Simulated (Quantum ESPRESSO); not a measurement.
The S K edge of atom 3 in Cu2S (Fm-3m), with 8 Cu at 2.40 Å (cubic, site symmetry m-3m), was computed in 2 ways: excited-electron core hole (neutral cell) and no core hole. Program and functional: Quantum ESPRESSO XSpectra, LDA, Lorentzian half width 0.3 eV up to 4 eV, rising linearly to 2.5 eV at 25 eV; cells of 3 and 12 atoms (the run without a hole in the smaller).

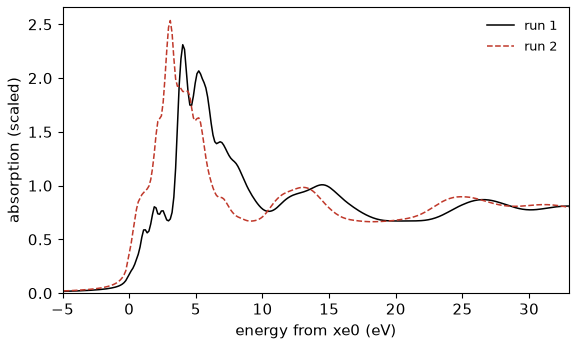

Each run is counted from its own lowest empty level or Fermi level and scaled to a mean of 1 over its first 20 eV.

Q: Which run is which?

Run 1: no core hole (area from −2 to 6 eV 7.1, main maxima 1.9 eV (0.80), 4.0 eV (2.31), 5.2 eV (2.07) and 14.4 eV (1.01)). Run 2: excited-electron core hole (neutral cell) (area from −2 to 6 eV 9.2, main maxima 3.1 eV (2.54) and 13.1 eV (0.98)). With each curve scaled to its own mean, the area from −2 to 6 eV with the hole is 9.2 against 7.1, and the centre of weight from −1 to 20 eV moves by -0.9 eV: the hole pulls the absorber's empty states down.

Wall times in the study that this comes from, which may hold more runs than are used here (LDA, Cu2S, cutoff 46 Ry), on shared hosts:

| program | run | atoms | k-mesh | core hole | hardware | wall time |
| --- | --- | --- | --- | --- | --- | --- |
| Quantum ESPRESSO's pw.x | SCF | 3 | 8×8×8 | – | 4 MPI ranks of Intel Xeon 6975P-C (Granite Rapids) | 4.1 s |
| Quantum ESPRESSO's xspectra.x | a stored spectrum broadened anew | 3 | 9×9×9 | – | 1 thread of Intel Xeon 6975P-C (Granite Rapids) | 5.5 s |
| Quantum ESPRESSO's pw.x | SCF | 12 | 5×5×5 | XCH | 4 MPI ranks of Intel Xeon 6975P-C (Granite Rapids) | 19 s |
| Quantum ESPRESSO's xspectra.x | a stored spectrum broadened anew | 12 | 6×6×6 | XCH | 1 thread of Intel Xeon 6975P-C (Granite Rapids) | 2.6 s |

Each time is that of one step. Some steps read the files of earlier runs, which need not all be listed here.

[Hosts, paths, dates, database ids (printed as entryN), source tags and the programs' standing remarks are cut or masked in the printed files.]

[Lists of maxima count a maximum above −3 eV only where it reaches 4 % of the highest in the window and stands out from its surroundings by 2 % of it (1.5 % where it reaches 55 %); shoulders and weaker maxima are passed over, and of the rest the first, up to two pre-edge ones and the few strongest are named.]

[This study's Quantum ESPRESSO runs used version 7.5.]
